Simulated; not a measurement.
**Re: field-gradient calculation**

System: Re (P-1, 2 atoms in the cell).
Method: DFT, PBE, PAW with the program's default frozen-core files, scalar-relativistic, no spin polarisation.

The structure derives from an entry of the Crystallography Open Database. It belongs to a series of runs on one base structure; here: equal xy, yz and zx shear strains of +1 %, PAW files. Figures and captions count atoms from 1; the log counts them from 0 in places.

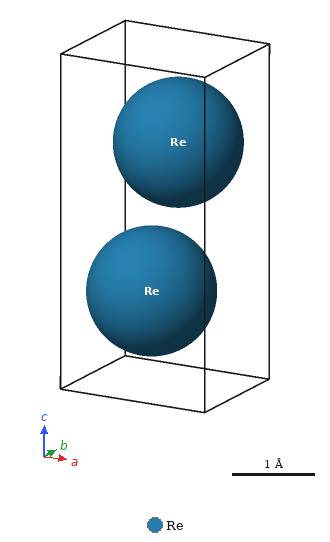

The structure (spheres-only view of the cell of the calculation, seen slightly off an axis).

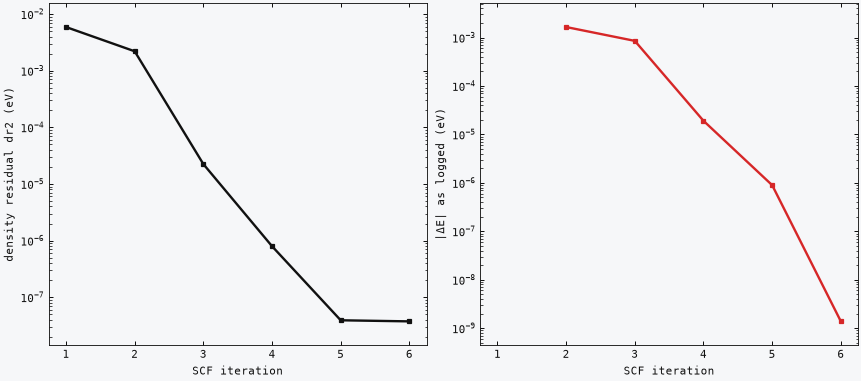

Convergence of the self-consistent field: density residual dr2 and size of the energy change against the SCF iteration. The residual falls at every step.

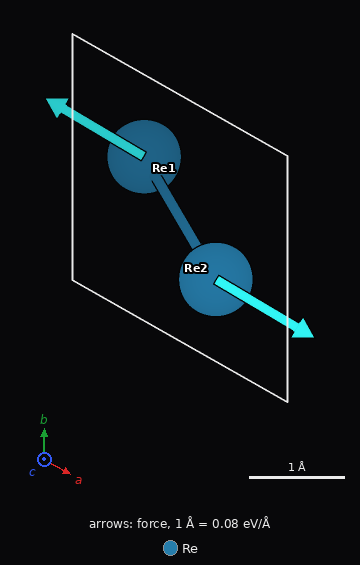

Forces on the atoms as teal arrows (ball-and-stick view of the cell of the calculation, along the c axis; atoms are numbered from 1 in the order of the input). The largest act on Re1, Re2 (0.10 eV/Å). The geometry is not a stationary point of this energy.

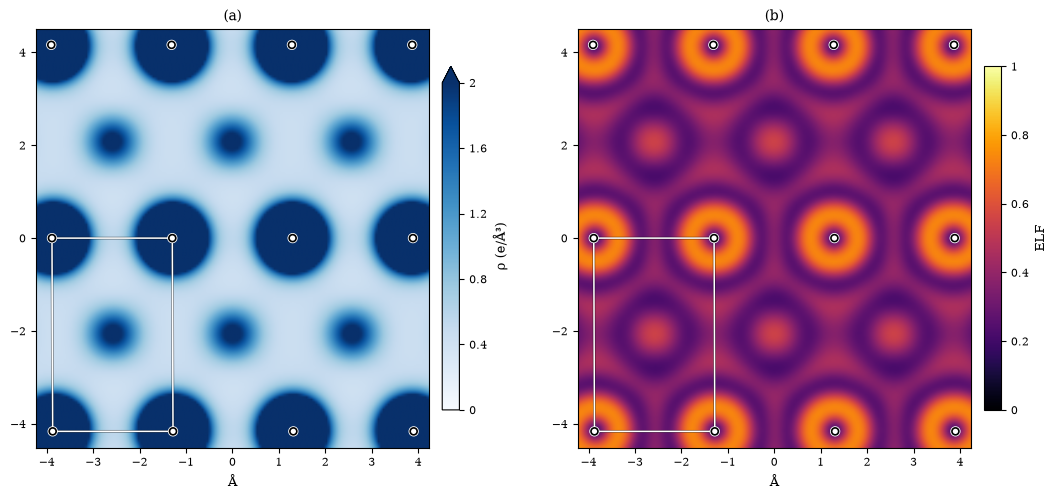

(a) valence charge density (pseudo); (b) electron localisation function on the (010) plane of the conventional cell. Circles mark the nuclei in the plane (Re). Re–Re (2.59 Å): ρ at the midpoint is about 0.55 e/Å³; the ELF is about 0.35 at the midpoint, as expected for nearly free electrons, as in a simple metal. Away from the nuclei the density in this plane falls to 0.42 e/Å³ at its lowest. The strong features right at Re lie inside the PAW spheres (semicore, d or f shells) and say nothing about bonding. In a PAW calculation such maps are meaningful between the atoms, not at the nuclei.

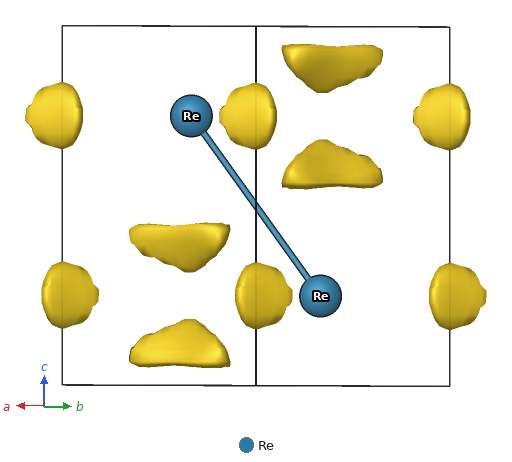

Isosurface of the electron localisation function at 0.4 (yellow), seen along [110]. Only the valence region is drawn (cores and ρ < 0.01 e/Å³ removed). Sticks mark near contacts. The outline is the cell set on symmetry axes. Profiles from the grid: Re–Re (2.55 Å): the ELF is about 0.35 at the midpoint (nearly free electrons, as in a simple metal). Re–Re (2.60 Å): the ELF is about 0.35 at the midpoint (nearly free electrons, as in a simple metal).

The input and output of the run follow.

## The input
```yaml
crystal:
  lattice:
    - [2.6029010724, 0.0130145054, 0.0130145054]
    - [-1.2901796439, 2.2476711995, 0.0047636396]
    - [0.02081, 0.02081, 4.162]
  atoms:
    - { symbol: Re, position: [0.3333333333, 0.6666666667, 0.25] }
    - { symbol: Re, position: [0.6666666667, 0.3333333333, 0.75] }
kpoints:
  mp_grid: { grid: [14, 14, 8] }
scf:
  occupations: { method: fermi_dirac, width: 0.05 }
hamiltonian:
  xc: pbe
  pseudopotentials: { kind: paw }
output:
  forces: true
  stress: true
  eigenvalues: true
  efg: { contact_densities: true }
  write_density: true
  write_potential: true
  elf: true
  volumetric_format: npy
```

Run as:
```bash
dft run input.yaml --threads 1 --pin off --max-ram 3072MiB --backend cpu --events-out ev --progress --plain --runs-dir out
```

## Log
```
Re: output.efg is read without spin–orbit coupling, which moves field gradients at and beside such atoms by some per cent and up to a factor of two; PAW files take it under magnetization.noncollinear and magnetization.spin_orbit
Engine: dft, x86_64-unknown-linux-gnu
Pseudopotentials: kind: paw
Pseudopotential: Re, paw, valence charge 15, recommended cutoff 420 eV (normal), Re.paw
Functional definition: PBE
  parameter kappa = 0.804
  parameter beta = 0.06672455060314922
  exchange = pbe_x(kappa = kappa, mu = beta*pi^2/3)
  correlation = pbe_c(beta = beta)
Crystal: 2 atoms, lattice volume = 24.418 Å³
Basis set: ecut = 420 eV, 479 PW (Γ), exchange–correlation on 36×36×60 points (8 copies of the dense FFT grid, shifted against one another)
Bands: 19, of which v1, the nominal top of the filled ones, is band 15 counted from 1 (14 counted from 0)
Symmetry: 2 space group operations
Space group: P-1 (ITA 2), of the structure as read, at distance tolerance 2.9e-5 Å
k-points: 788 of 1568
Non-local potential: Re, projectors of the file, l = 0: 3, l = 1: 2, l = 2: 2, l = 3: 1
PAW form: soft (Blöchl's): semilocal exchange-correlation on the pseudo side does not see the compensation charge
PAW one-centre angular grid: Re, 590 points (default); XC on 64 Gauss nodes
Initial density: superposition of atomic densities (neutral atoms: chi_scale 0, normalization atom), corrected by the library's trained network
Initial wavefunctions: pseudopotential atomic-orbital guess
Functional: x = pbe(κ = 0.804, μ = 0.2195149727645171), c = pbe(β = 0.06672455060314922)
SCF iter   1: F=—  HF=-21734.505529 eV  |F-HF|=—  |Δ(HF+E_count)|=         —  Δρ=9.09e-3  dr2=5.90e-3  ethr=1.77e-3  ⟨swp⟩=5.8  Hψ=71356  notcnv=0
preconditioner: auto → none  [metal: Δε(μ)=0.016 eV  Ē_g=7.655 eV  σ=0.050 eV  W_gap=0.08  n_scr=8 (ndim 8)  ℏωp=28.1 eV  f_vac=0.000  D(μ)=1.29/eV (n_scr^D=10)  sad-step TF]
SCF iter   2: F=—  HF=-21734.507177 eV  |F-HF|=—  |Δ(HF+E_count)|=   1.65e-3  Δρ=5.37e-3  dr2=2.20e-3  ethr=1.97e-5  ⟨swp⟩=1.2  Hψ=21518  notcnv=0
SCF iter   3: F=—  HF=-21734.508031 eV  |F-HF|=—  |Δ(HF+E_count)|=   8.54e-4  Δρ=3.90e-4  dr2=2.24e-5  ethr=7.33e-6  ⟨swp⟩=2.0  Hψ=20481  notcnv=0
SCF iter   4: F=—  HF=-21734.508012 eV  |F-HF|=—  |Δ(HF+E_count)|=   1.91e-5  Δρ=1.15e-4  dr2=7.94e-7  ethr=7.48e-8  ⟨swp⟩=2.0  Hψ=25214  notcnv=0
iter 5 did not close the SCF: its close was put off for the readings that it lacked (scf_convergence_deferred on its scf_iter line)
SCF iter   5: F=-21734.508012 eV  HF=-21734.508012 eV  |F-HF|=3.01e-8  |Δ(HF+E_count)|=   8.96e-7  Δρ=1.08e-5  dr2=3.91e-8  ethr=2.65e-9  ⟨swp⟩=2.0  Hψ=20938  notcnv=0
SCF iter   6: F=-21734.508012 eV  HF=-21734.508012 eV  |F-HF|=3.39e-8  |Δ(HF+E_count)|=   1.38e-9  Δρ=6.65e-6  dr2=3.74e-8  ethr=1.30e-10  ⟨swp⟩=6.0  Hψ=90274  notcnv=0
SCF 1 converged in 6 iterations: F = -21734.508012 eV  dr2 = 3.74e-8
  greatest PAW one-centre occupation: 1.000 electrons in one spin orbital (limit 2), on the Re atom at site 1 (counted from 0), in its partial waves of l = 0
SCF converged after 6 iterations
Free energy (F): -21734.508012 eV
Harris-Foulkes:  -21734.508012 eV  (|F-HF|=3.39e-8)
Internal energy: -21734.497106 eV  (E = F + TS)
E sigma→0 (E₀):  -21734.502559 eV
Entropy (-TS):   -0.010906 eV (-5.453 meV/atom)
Fermi energy:    29.648252 eV
--- Per-component energies (eV) ---
  E_band       = 17.938068
  E_kinetic    = 1112.128122
  E_local      = -1204.784143  (includes V_loc(G=0)·N_el)
  E_nonlocal   = 96.986127
  E_hartree    = 462.059488
  E_xc         = -817.465148
  E_vxc        = -620.528664  (∫ρ·V_xc dr)
  E_paw        = -17320.011968  (= ΣΔE_a)
  E_vpaw       = -289.981759  (= ΣTr[D̂ρ^β])
  E_aug_tail   = -0.000139  (compensation charges beyond the density's cutoff)
  E_ewald      = -4063.409446
  E_smearing   = -0.010906  (= −TS)
  E_closure    = 0.000000  (closes the sum)
  Σ components = -21734.508012   (vs F -21734.508012, Δ=0.00e0)
--- Forces (eV/Å), atoms counted from 1 ---
  atom   1  Re    -0.09851608     0.00142500     0.00584042
  atom   2  Re     0.09851608    -0.00142500    -0.00584042
  max |Σ_I F_I| component: 0.00e0 eV/Å
--- Stress (GPa, compression-positive) ---
      111.765926      -3.561096      -2.921387
       -3.561096     111.904740      -2.916383
       -2.921387      -2.916383     120.079091
  P = ⅓ Tr σ = 114.5833 GPa (1145.833 kbar)
--- PAW observables at the nuclei: V_zz in 10²¹ V/m², potentials from the cell's mean, atoms counted from 1 ---
  atom   1  Re V_zz =    -8.425909   η = 0.0970   by run symmetry: allowed
            electrostatic potential = -15152.124988 V   contact ρ = 9543612.376876 e/Å³
  atom   2  Re V_zz =    -8.425909   η = 0.0970   by run symmetry: allowed
            electrostatic potential = -15152.124988 V   contact ρ = 9543612.376876 e/Å³
--- Band table (eV; the first three rows and the last of 788) ---
  k-point 0: bands = ["-50.0580", "-49.7656", "-13.2496", "-11.3195", "-11.2906", "-10.9967", "-10.9628", "-10.8964", "18.6155", "21.5729", "27.3205", "27.6054", "27.6605", "28.4879", "28.7536", "29.6594", "29.7339", "31.0730", "33.8375"]
  k-point 1: bands = ["-50.0471", "-49.7770", "-13.1689", "-11.3074", "-11.2785", "-11.0202", "-10.9853", "-10.9755", "18.8572", "21.6292", "27.1886", "27.4733", "27.5283", "28.3240", "28.5868", "30.0079", "30.0984", "30.4406", "33.9068"]
  k-point 2: bands = ["-50.0159", "-49.8092", "-12.9355", "-11.2823", "-11.2705", "-11.2431", "-11.0404", "-11.0112", "19.5315", "21.7473", "26.9752", "27.2032", "27.2859", "27.9312", "28.1879", "29.0280", "30.8506", "30.9561", "33.9450"]
  k-point 787: bands = ["-49.7458", "-49.7419", "-13.0999", "-13.0974", "-11.5542", "-11.5522", "-11.5153", "-11.4923", "21.8606", "21.8626", "24.3677", "24.3951", "29.9149", "29.9323", "31.1730", "31.2146", "35.2122", "35.2515", "35.8944"]
```

## File v_z.tsv
```
# z_ang	v_es[eV]	v_tot[eV]
# format = dft-planar-average/11
# xc	pbe
# density_cutoff_ev	1680
# datasets	Re=:simpson_from_first_knot:soft
# lattice	2.602901072	0.013014505	0.013014505
# lattice	-1.290179644	2.247671200	0.004763640
# lattice	0.020810000	0.020810000	4.162000000
# sites	2
# site	75	0.012716428	1.507988135	1.048013928
# site	75	1.320815000	0.773507570	3.131764217
0.000000	2.452048e1	1.193195e1
0.138737	2.349241e1	1.071432e1
0.277474	2.036078e1	6.972846e0
0.416210	1.583083e1	1.326611e0
0.554947	1.105542e1	-4.942397e0
0.693684	6.848836e0	-1.064415e1
0.832421	3.719775e0	-1.493913e1
0.971158	2.037336e0	-1.724728e1
1.109894	2.037325e0	-1.724732e1
1.248631	3.719747e0	-1.493929e1
1.387368	6.848760e0	-1.064444e1
1.526105	1.105518e1	-4.942938e0
1.664842	1.583029e1	1.325796e0
1.803578	2.035988e1	6.971843e0
1.942315	2.349122e1	1.071334e1
2.081052	2.451919e1	1.193107e1
2.219789	2.349122e1	1.071334e1
2.358526	2.035988e1	6.971843e0
2.497262	1.583029e1	1.325796e0
2.635999	1.105518e1	-4.942938e0
2.774736	6.848760e0	-1.064444e1
2.913473	3.719747e0	-1.493929e1
3.052210	2.037325e0	-1.724732e1
3.190946	2.037336e0	-1.724728e1
3.329683	3.719775e0	-1.493913e1
3.468420	6.848836e0	-1.064415e1
3.607157	1.105542e1	-4.942397e0
3.745894	1.583083e1	1.326611e0
3.884630	2.036078e1	6.972846e0
4.023367	2.349241e1	1.071432e1
```

## Summary

```json
{"quantity": "outcome", "value": "converged"}
{"quantity": "space group (tolerance 0.01 Å)", "value": "P-1 (2)"}
{"quantity": "electrons treated", "value": "30"}
{"quantity": "free energy", "value": "−21734.5080 eV"}
{"quantity": "Fermi energy", "value": "29.648 eV"}
{"quantity": "pressure", "value": "114.58 GPa"}
{"quantity": "field gradient V_zz (10²¹ V/m²)", "value": "Re −8.43, Re −8.43"}
{"quantity": "largest force (length of the vector)", "value": "0.099 eV/Å"}
{"quantity": "hardware", "value": "1 thread of Intel Xeon (Sapphire Rapids), 64 GiB of memory available, shared host"}
{"quantity": "wall time", "value": "16 s"}
{"quantity": "peak memory", "value": "0.61 GiB"}
```

## Notes

Warnings of the run: the field gradients leave out spin–orbit coupling. Spin–orbit coupling is left out, which matters for Re. The cell is under a pressure of 115 GPa at this level, so it is not at its equilibrium volume.
